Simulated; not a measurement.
# Heat capacity of Mg₂Ge from its phonons

Mg₂Ge, cubic, space group Fm3̄m (No. 225); a = 6.364 Å. The phonons behind the curve were computed with PBEsol by linear response on a 4 × 4 × 4 mesh of wavevectors (a plane-wave cutoff of 420 eV and 12 × 12 × 12 k-points), at the computed lattice constants.

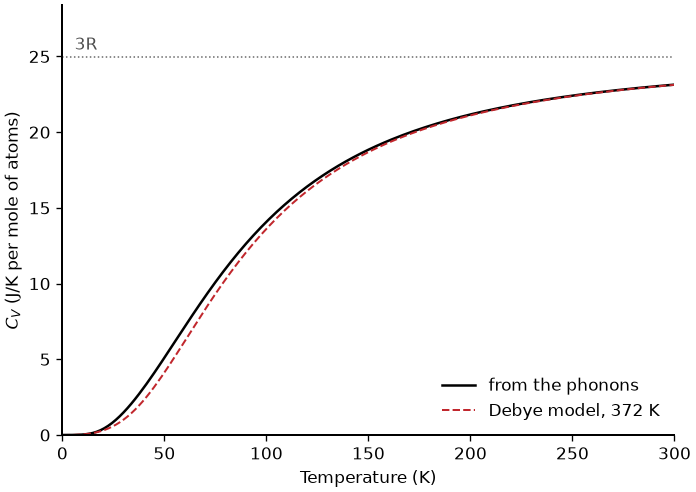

At 300 K the heat capacity is 23.1 J/K per mole of atoms, 93 % of the classical 3R = 24.9. It passes half of the classical value at 89 K. The highest phonon frequency is 331 cm⁻¹, which corresponds to 476 K: far below that temperature the stiffest modes are hardly excited. The dashed line is a Debye model with 372 K, taken from the second moment of the spectrum. It departs most near 52 K, where it is 1.0 J/K lower than the sum over the computed modes. The calculation is harmonic and at constant volume, so a measured heat capacity at constant pressure lies somewhat higher at high temperature.

Measured cost: 8.6 min on 4 threads of Arm Neoverse V2, shared host (DFPT phonons, PBEsol, Mg2Ge, 3 atoms, k-mesh 12×12×12, cutoff 420 eV, q-mesh 4×4×4).
